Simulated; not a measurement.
# Electron–phonon coupling in Zr

Zirconium (Zr), hexagonal, space group P6₃/mmc (No. 194), with a = 3.185 Å and c = 5.122 Å. Computed with PBEsol: phonons by linear response on 3 × 3 × 2 wavevectors.

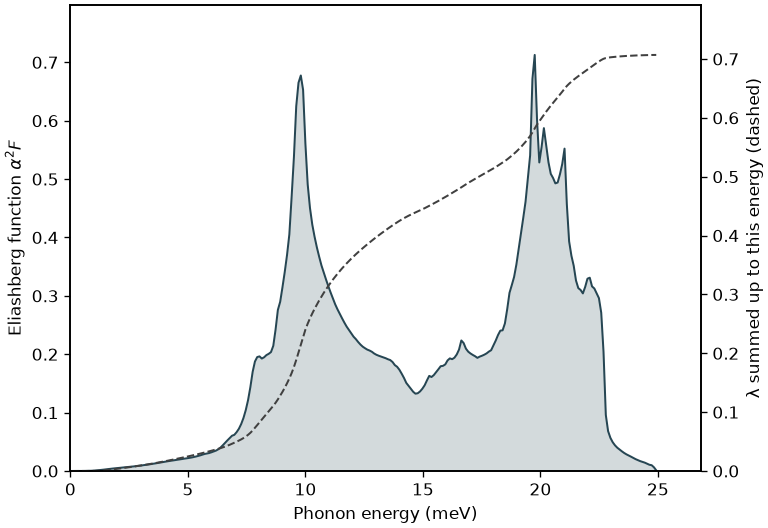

α²F counts the phonons at each energy, weighted by how strongly they scatter electrons at the Fermi level; λ is twice the integral of α²F(ω)/ω. The dashed line ends at λ = 0.71. Half of it comes from phonons under 11.8 meV, although α²F peaks at 19.8 meV: each phonon counts with one over its energy. The logarithmic mean of the phonon energies, weighted by the coupling, is 12.2 meV. With μ* = 0.1 for the Coulomb repulsion the Allen–Dynes formula turns these numbers into a superconducting transition near 5.2 K, an estimate that depends strongly on λ and μ*. The measured transition lies at 0.61 K.

Run time: 2 min on 16 threads of Arm Neoverse V2, shared host (DFPT phonons and electron-phonon coupling, PBEsol, Zr, 2 atoms, k-mesh 12×12×6, cutoff 789.1 eV, q-mesh 3×3×2).
